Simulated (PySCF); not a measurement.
# Furan, 2,5-dihydro- (C4H6O): NMR shifts, electronic excitations and K edges in gas and solvents, part 2 of 2

PySCF 2.14.0. Atoms count from 0. The steps go on from the part before.

## (5) Excited states and response: PBE0/def2-SVPD

What the job is given:

```
{"job": {"kind": "uv", "xc": "PBE0", "basis": "def2-SVPD", "dynamic": true, "nstates": 6, "ntriplets": 0}, "charge": 0, "multiplicity": 1}
C     -0.720975     0.809303    -0.378887
C      0.574666     0.983632    -0.123564
C      1.191385    -0.333847     0.231473
O      0.141087    -1.269640     0.146620
C     -1.066581    -0.638301    -0.213885
H     -1.440004     1.579251    -0.663733
H      1.125999     1.924744    -0.157894
H      1.625223    -0.328843     1.252269
H      2.012671    -0.611255    -0.459933
H     -1.835901    -0.795898     0.569418
H     -1.470219    -1.080733    -1.147109
```

With the program's defaults for keys left out, this is: TDDFT PBE0/def2-SVPD, vertical, gas phase, core orbitals frozen in the response.

Standard output:

```text
coarse grid: 9152 points
cycle   1  E = -230.7017721854  dE =  6.772e-01  |g| = 5.048e-01  |ddm| = 4.652e+00
cycle   2  E = -230.6465241677  dE =  5.525e-02  |g| = 7.476e-01  |ddm| = 1.339e+00
cycle   3  E = -230.7544459703  dE = -1.079e-01  |g| = 6.521e-02  |ddm| = 7.616e-01
cycle   4  E = -230.7551648540  dE = -7.189e-04  |g| = 2.666e-02  |ddm| = 1.104e-01
cycle   5  E = -230.7553448268  dE = -1.800e-04  |g| = 4.963e-03  |ddm| = 4.746e-02
cycle   6  E = -230.7553503236  dE = -5.497e-06  |g| = 3.186e-04  |ddm| = 1.062e-02
final grid: 88272 points
cycle   7  E = -230.7955858843  dE = -1.769e-05  |g| = 9.563e-03  |ddm| = 1.001e-01
cycle   8  E = -230.7955684466  dE =  1.744e-05  |g| = 1.369e-02  |ddm| = 2.386e-02
cycle   9  E = -230.7956045504  dE = -3.610e-05  |g| = 1.077e-03  |ddm| = 1.353e-02
cycle  10  E = -230.7956048262  dE = -2.758e-07  |g| = 1.265e-04  |ddm| = 1.553e-03
cycle  11  E = -230.7956048295  dE = -3.228e-09  |g| = 2.186e-05  |ddm| = 2.701e-04
cycle  12  E = -230.7956048295  dE = -6.321e-11  |g| = 1.425e-05  |ddm| = 7.335e-05
converged SCF energy = -230.7956048295

Static polarisability (au): isotropic 50.033, principal 39.312 48.028 62.758

Singlet excitations
state   eV       nm        f      main configurations
  1   5.9524    208.3   0.08402   H->L 0.91, H-1->L 0.08
  2   6.3965    193.8   0.00500   H->L+1 0.98
  3   7.1809    172.7   0.00000   H->L+2 0.99
  4   7.3656    168.3   0.03635   H->L+3 0.87, H-1->L+1 0.11
  5   7.5878    163.4   0.00829   H->L+4 0.93
  6   7.8059    158.8   0.18513   H-1->L 0.88
```

Wall time 27 s (1 thread, shared host).

The orbitals next to the gap, with their largest atomic shares:

| orbital | eV | atoms |
| --- | --- | --- |
| HOMO−3 | -10.31 | C4 19 %, C2 18 %, C0 17 % |
| HOMO−2 | -9.42 | O3 57 %, C2 10 %, C4 10 % |
| HOMO−1 | -8.19 | O3 38 %, C1 23 %, C0 23 % |
| HOMO | -6.77 | O3 25 %, C1 14 %, C0 14 % |
| LUMO | 0.22 | C0 34 %, C1 34 %, C2 6 % |
| LUMO+1 | 0.85 | C0 15 %, C1 15 %, C4 14 % |
| LUMO+2 | 1.54 | C2 12 %, C4 12 %, H10 9 % |

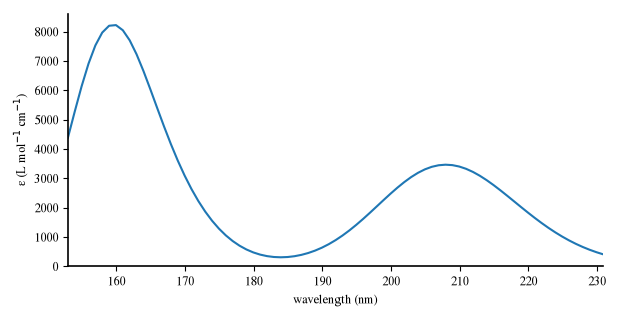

Absorption spectrum: each of the 6 states is a Gaussian band of 0.4 eV half-width at 1/e. Beyond the last state computed it falls off for lack of states.

Ground-state properties from the same run:

| property | computed | measured |
| --- | --- | --- |
| dipole moment (D) | 1.60 | 1.32 |
| polarisability (Å³) | 7.41 | – |
| HOMO–LUMO gap (eV) | 6.99 | – |
| −ε(HOMO) (eV) | 6.77 | – |
| C6 with itself (au) | 1076 | – |

Measured: gas; NIST CCCBDB Release 22 (SRD 101), experimental dipoles.

## (6) Excited states and response: PBE0/def2-SVPD in benzene

The job, as its differences from that of step 5:

```diff
@@ -1,2 +1,2 @@
-{"job": {"kind": "uv", "xc": "PBE0", "basis": "def2-SVPD", "dynamic": true, "nstates": 6, "ntriplets": 0}, "charge": 0, "multiplicity": 1}
+{"job": {"kind": "uv", "xc": "PBE0", "basis": "def2-SVPD", "solvent": "benzene", "nstates": 6, "ntriplets": 0}, "charge": 0, "multiplicity": 1}
 C     -0.720975     0.809303    -0.378887
```

Level: TDDFT PBE0/def2-SVPD, vertical, IEF-PCM benzene (non-equilibrium linear response), core orbitals frozen in the response.

Standard output:

```text
coarse grid: 9152 points
cycle   1  E = -230.7065923941  dE =  6.726e-01  |g| = 4.962e-01  |ddm| = 4.653e+00
cycle   2  E = -230.6580937723  dE =  4.850e-02  |g| = 7.192e-01  |ddm| = 1.294e+00
cycle   3  E = -230.7569488732  dE = -9.886e-02  |g| = 6.219e-02  |ddm| = 7.180e-01
cycle   4  E = -230.7576087614  dE = -6.599e-04  |g| = 2.483e-02  |ddm| = 1.055e-01
cycle   5  E = -230.7577653102  dE = -1.565e-04  |g| = 4.507e-03  |ddm| = 4.355e-02
cycle   6  E = -230.7577698349  dE = -4.525e-06  |g| = 2.629e-04  |ddm| = 9.357e-03
final grid: 88272 points
cycle   7  E = -230.7979896791  dE = -1.801e-05  |g| = 9.474e-03  |ddm| = 9.983e-02
cycle   8  E = -230.7979731752  dE =  1.650e-05  |g| = 1.347e-02  |ddm| = 2.359e-02
cycle   9  E = -230.7980079519  dE = -3.478e-05  |g| = 1.037e-03  |ddm| = 1.322e-02
cycle  10  E = -230.7980082057  dE = -2.538e-07  |g| = 1.116e-04  |ddm| = 1.471e-03
cycle  11  E = -230.7980082083  dE = -2.556e-09  |g| = 1.962e-05  |ddm| = 2.518e-04
cycle  12  E = -230.7980082083  dE = -7.685e-11  |g| = 8.579e-06  |ddm| = 6.536e-05
converged SCF energy = -230.7980082083

Static polarisability (au): isotropic 56.876, principal 44.383 54.074 72.171

Singlet excitations
state   eV       nm        f      main configurations
  1   5.9642    207.9   0.13203   H->L 0.93
  2   6.3842    194.2   0.00515   H->L+1 0.98
  3   7.2414    171.2   0.00000   H->L+2 0.99
  4   7.3816    168.0   0.03595   H->L+3 0.84, H-1->L+1 0.12
  5   7.5951    163.2   0.02412   H->L+4 0.94
  6   7.7306    160.4   0.24636   H-1->L 0.91
```

Run time: 22 s. Hardware: 1 thread, shared host.

This run: HOMO -6.74 eV, LUMO 0.29 eV; lowest singlet 5.96 eV.

## (7) Excited states and response: PBE0/def2-SVPD in dimethylsulfoxide

The job, as its differences from that of step 6:

```diff
@@ -1,2 +1,2 @@
-{"job": {"kind": "uv", "xc": "PBE0", "basis": "def2-SVPD", "solvent": "benzene", "nstates": 6, "ntriplets": 0}, "charge": 0, "multiplicity": 1}
+{"job": {"kind": "uv", "xc": "PBE0", "basis": "def2-SVPD", "solvent": "dimethylsulfoxide", "nstates": 6, "ntriplets": 0}, "charge": 0, "multiplicity": 1}
 C     -0.720975     0.809303    -0.378887
```

Level: TDDFT PBE0/def2-SVPD, vertical, IEF-PCM dimethylsulfoxide (non-equilibrium linear response), core orbitals frozen in the response.

Standard output:

```text
coarse grid: 9152 points
cycle   1  E = -230.7119817465  dE =  6.673e-01  |g| = 4.879e-01  |ddm| = 4.655e+00
cycle   2  E = -230.6692631760  dE =  4.272e-02  |g| = 6.927e-01  |ddm| = 1.262e+00
cycle   3  E = -230.7600784468  dE = -9.082e-02  |g| = 6.008e-02  |ddm| = 6.810e-01
cycle   4  E = -230.7607057811  dE = -6.273e-04  |g| = 2.313e-02  |ddm| = 1.025e-01
cycle   5  E = -230.7608417467  dE = -1.360e-04  |g| = 4.054e-03  |ddm| = 4.038e-02
cycle   6  E = -230.7608454438  dE = -3.697e-06  |g| = 2.073e-04  |ddm| = 8.370e-03
final grid: 88272 points
cycle   7  E = -230.8010450705  dE = -1.826e-05  |g| = 9.422e-03  |ddm| = 9.944e-02
cycle   8  E = -230.8010293318  dE =  1.574e-05  |g| = 1.331e-02  |ddm| = 2.343e-02
cycle   9  E = -230.8010630598  dE = -3.373e-05  |g| = 1.008e-03  |ddm| = 1.299e-02
cycle  10  E = -230.8010632995  dE = -2.397e-07  |g| = 9.806e-05  |ddm| = 1.438e-03
cycle  11  E = -230.8010633016  dE = -2.077e-09  |g| = 1.869e-05  |ddm| = 2.382e-04
cycle  12  E = -230.8010633017  dE = -8.464e-11  |g| = 5.714e-06  |ddm| = 6.456e-05
converged SCF energy = -230.8010633017

Static polarisability (au): isotropic 66.820, principal 53.254 62.335 84.870

Singlet excitations
state   eV       nm        f      main configurations
  1   6.0469    205.0   0.14126   H->L 0.92
  2   6.3812    194.3   0.00377   H->L+1 0.98
  3   7.3553    168.6   0.00000   H->L+2 0.99
  4   7.3893    167.8   0.01961   H->L+3 0.84, H-1->L+1 0.11
  5   7.6622    161.8   0.04355   H->L+4 0.93
  6   7.8080    158.8   0.23467   H-1->L 0.90
```

It took 22 s on 1 thread, shared host.

Key values: HOMO -6.75 eV, LUMO 0.35 eV; lowest singlet 6.05 eV.

## (8) Core excitations: BHandHLYP/aug-pcX-1+pcseg-1

The job, as its differences from that of step 7:

```diff
@@ -1,2 +1,2 @@
-{"job": {"kind": "uv", "xc": "PBE0", "basis": "def2-SVPD", "solvent": "dimethylsulfoxide", "nstates": 6, "ntriplets": 0}, "charge": 0, "multiplicity": 1}
+{"job": {"kind": "xas", "xc": "BHandHLYP", "basis": {"default": "aug-pcX-1", "H": "pcseg-1"}}, "charge": 0, "multiplicity": 1}
 C     -0.720975     0.809303    -0.378887
```

Method: core-valence-separated TDA BHandHLYP/aug-pcX-1 H:pcseg-1, K edges, non-relativistic, gas phase.

Standard output:

```text
coarse grid: 9152 points
cycle   1  E = -230.9583995204  dE =  8.516e-01  |g| = 5.291e-01  |ddm| = 4.161e+00
cycle   2  E = -230.9570960180  dE =  1.304e-03  |g| = 5.820e-01  |ddm| = 8.423e-01
cycle   3  E = -231.0137967481  dE = -5.670e-02  |g| = 5.551e-02  |ddm| = 4.002e-01
cycle   4  E = -231.0143092171  dE = -5.125e-04  |g| = 1.972e-02  |ddm| = 7.273e-02
cycle   5  E = -231.0143989633  dE = -8.975e-05  |g| = 4.746e-03  |ddm| = 2.731e-02
cycle   6  E = -231.0144042796  dE = -5.316e-06  |g| = 3.239e-04  |ddm| = 7.284e-03
final grid: 88272 points
cycle   7  E = -231.0524887998  dE = -6.518e-05  |g| = 2.888e-03  |ddm| = 3.528e-02
cycle   8  E = -231.0524891485  dE = -3.488e-07  |g| = 2.294e-03  |ddm| = 5.359e-03
cycle   9  E = -231.0524902289  dE = -1.080e-06  |g| = 3.710e-04  |ddm| = 2.225e-03
cycle  10  E = -231.0524902466  dE = -1.768e-08  |g| = 1.940e-04  |ddm| = 3.732e-04
cycle  11  E = -231.0524902536  dE = -6.987e-09  |g| = 1.116e-05  |ddm| = 1.638e-04
cycle  12  E = -231.0524902536  dE = -5.713e-11  |g| = 3.250e-06  |ddm| = 3.421e-05
converged SCF energy = -231.0524902536

C K edge
   eV          f      from atoms
  282.810   0.00203   C1 C0
  282.813   0.12073   C0 C1
  285.851   0.01034   C1 C0
  285.876   0.02313   C0 C1
  286.973   0.05189   C2 C4
  286.977   0.00057   C4 C2
  287.041   0.00023   C1 C0
  287.048   0.00001   C0 C1
  287.094   0.00009   C2 C4
  287.098   0.00301   C4 C2
  287.186   0.00391   C1 C0
  287.205   0.00050   C0 C1
  287.298   0.00000   C1 C0
  287.320   0.00410   C0 C1
  287.494   0.01765   C4 C2
  287.496   0.03704   C2 C4
  287.662   0.00429   C1 C0
  287.665   0.00023   C2 C4
  287.668   0.07036   C4 C2
  287.682   0.00112   C0 C1

O K edge
   eV          f      from atoms
  533.658   0.00408   O3
  533.895   0.00006   O3
  534.022   0.01032   O3
  534.193   0.02589   O3
  534.661   0.00309   O3
  534.740   0.00002   O3
  534.920   0.02437   O3
  535.353   0.00691   O3
```

Run time: 22 s. Hardware: 1 thread, shared host.

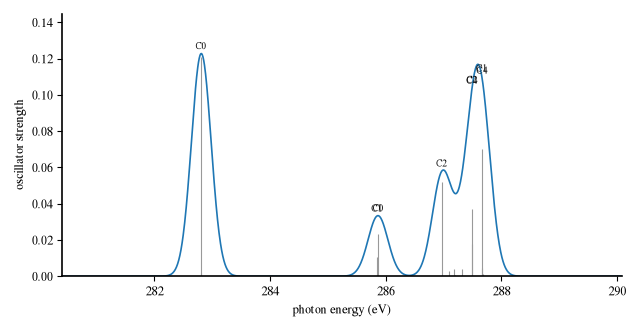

The C K edge. Lines are broadened to a width of 0.40 eV (Gaussian).

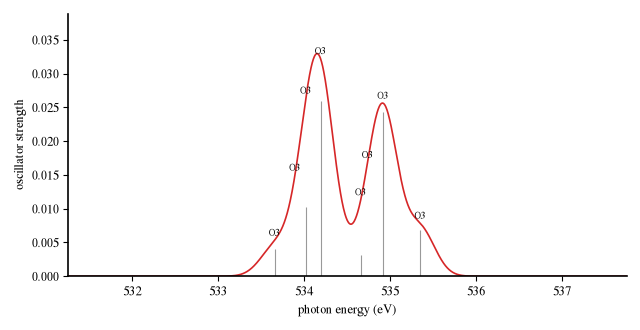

The O K edge. Lines are broadened to a width of 0.40 eV (Gaussian).

## (9) Run by run: NMR shifts

Shifts (ppm), means over like atoms, with basis size and wall time:

| run | C0 | C2 | H5 | H7 | O3 | functions | time |
| --- | --- | --- | --- | --- | --- | --- | --- |
| PBE0/pcSseg-1 in benzene | 135.5 | 79.1 | 6.08 | 4.80 | 24.2 | 115 | 19 s |
| PBE0/pcSseg-1 in dimethylsulfoxide | 136.2 | 79.8 | 6.21 | 4.85 | 24.8 | 115 | 17 s |

The continuum's effect on the ground state:

| solvent | ε | polarisation energy (Eh) | μ (D) |
| --- | --- | --- | --- |
| benzene | 2.27 | -0.0027 | 1.84 |
| dimethylsulfoxide | 46.83 | -0.0065 | 2.07 |

## (10) Comparing the runs: electronic excitations

Excitations and ground-state properties, with basis size and wall time:

| run | lowest singlet (eV) | brightest (eV) | f | gap (eV) | α (Å³) | μ (D) | functions | time |
| --- | --- | --- | --- | --- | --- | --- | --- | --- |
| PBE0/def2-SVPD | 5.95 | 7.81 | 0.185 | 6.99 | 7.41 | 1.60 | 151 | 27 s |
| PBE0/def2-SVPD in benzene | 5.96 | 7.73 | 0.246 | 7.03 | 8.43 | 1.80 | 151 | 22 s |
| PBE0/def2-SVPD in dimethylsulfoxide | 6.05 | 7.81 | 0.235 | 7.09 | 9.90 | 2.07 | 151 | 22 s |

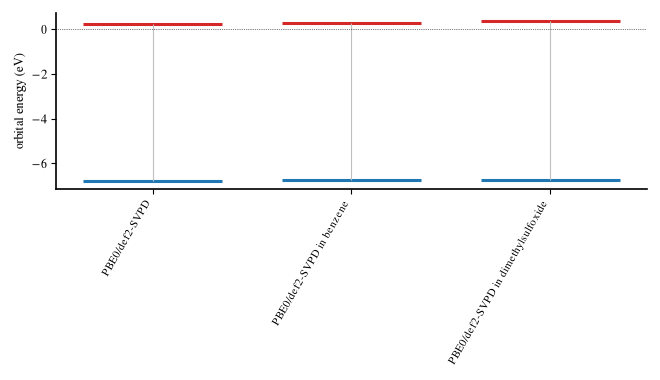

HOMO (blue) and LUMO (red) run by run.

The continuum's effect on the ground state:

| solvent | ε | polarisation energy (Eh) | μ (D) |
| --- | --- | --- | --- |
| benzene | 2.27 | -0.0026 | 1.80 |
| dimethylsulfoxide | 46.83 | -0.0063 | 2.07 |

## (11) Results

The summary covers parts 1 to 2.

| quantity | value |
| --- | --- |
| point group | Cs |
| rotational constants (main isotopes) | 8.08, 7.99, 4.23 GHz |
| 13C shifts against TMS (PBE0/pcSseg-1, benzene, means over atoms taken as alike) | 135.5, 79.1 ppm |
| 1H shifts against TMS (PBE0/pcSseg-1, benzene, means over atoms taken as alike) | 6.08, 4.80 ppm |
| 17O shifts against H2O (PBE0/pcSseg-1, benzene) | 24.2 ppm |
| lowest singlet (PBE0/def2-SVPD) | 5.95 eV (208 nm), f = 0.084 |
| brightest single state of those computed | state 6, 7.81 eV, f = 0.185 |
| C K edge | first line 282.81 eV, strongest 282.81 eV (f = 0.121) |
| O K edge | first line 533.66 eV, strongest 534.19 eV (f = 0.026) |
| range of the shift of C0 | 135.5 to 136.2 ppm |
| range of the lowest singlet | 5.95 to 6.05 eV |

**Reading.** Over 3 steps the energy fell by 0.033 eV; of the close pairs, C0–H5 changed most, 1.073 to 1.091 Å. C0, C1 (mean) (alkene CH) lies farthest downfield among carbon, at 135.5 ppm; as expected for a trigonal carbon in a double bond. The lowest singlet, at 5.95 eV, is HOMO→LUMO 0.91, HOMO−1→LUMO 0.08 and is bright; of the 6 states computed, the strongest absorption comes from state 6 at 7.81 eV (the last computed, so partners may be missing). States above −ε(HOMO) lie where TDDFT describes them poorly and they hang on the basis; the brightest is among them. The dipole moment, 1.60 D, compares with 1.32 D measured (one conformer here). Absolute edge energies from this method are off by several eV; spacings are better.
